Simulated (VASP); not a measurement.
# Density of states of GaN

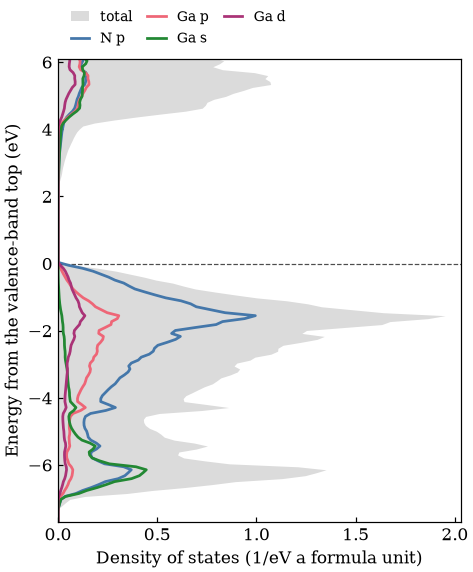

GaN (space group P6₃mc, No. 186), with a = 3.157 Å and c = 5.148 Å. Calculated in VASP with the LDA functional (14 × 14 × 8 k-points). The cell was relaxed with LDA. Zero is the top of the valence band.

On the mesh of the run the filled and the empty states are 2.11 eV apart. From about −7.2 eV up to zero the filled states follow one another without a break and hold 6 electrons a formula unit; taken together they are mainly N p (about 40 %). The run's other 12 electrons a formula unit lie deeper. Gaps from LDA tend to fall short of measured ones. Just above the gap the states are so sparse that the curve seems empty up to about 2.6 eV. Shares are parts of the total, and like the curves by orbital they count only what lies inside spheres round the atoms.

The run (VASP, SCF and DOS, LDA, GaN, 4 atoms, k-mesh 14×14×8, cutoff 520 eV) took 81 s on 4 MPI ranks of AMD EPYC 7R43 (Zen 3), shared host.
